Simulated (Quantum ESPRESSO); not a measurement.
# Infrared spectrum of BaO from first principles

BaO, cubic, space group Fm3̄m (No. 225), with a = 5.508 Å. Zone-centre modes computed with PBEsol in Quantum ESPRESSO (a plane-wave cutoff of 1143 eV and 8 × 8 × 8 k-points), at the computed lattice constants. Each line is drawn with a width of 4 cm⁻¹, chosen for the plot; the lines are those of transverse modes, and the longitudinal ones of polar modes lie higher.

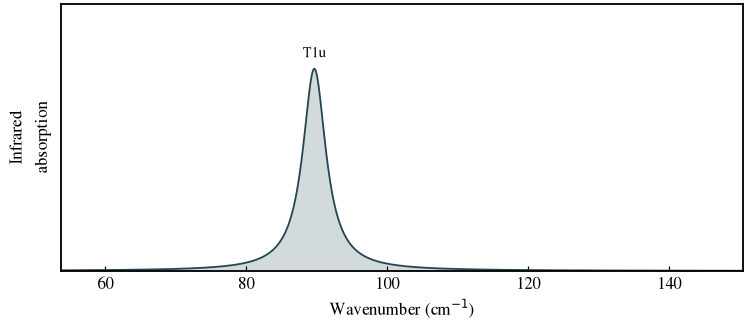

With two atoms in the primitive cell there are 3 optical modes. The two transverse ones lie at 89.7 cm⁻¹; the longitudinal one is lifted by its electric field.

Measured cost of this study's runs, whether or not they are used above (PBEsol, BaO, 2 atoms, k-mesh 8×8×8, cutoff 84 Ry), on shared hosts:

| program | run | hardware | wall time |
| --- | --- | --- | --- |
| Quantum ESPRESSO's pw.x | SCF | 4 MPI ranks of Intel Xeon at 2.70GHz | 9.9 s |
| Quantum ESPRESSO's ph.x | phonons by linear response | 4 MPI ranks of Intel Xeon at 2.70GHz | 2.2 min |
| Quantum ESPRESSO's dynmat.x | zone-centre modes, IR and Raman | 1 thread of Intel Xeon at 2.70GHz | 0.71 s |

Each time is that of one step. Some steps read the files of earlier runs, which need not all be listed here.

[This study's Quantum ESPRESSO runs used version 7.5.]
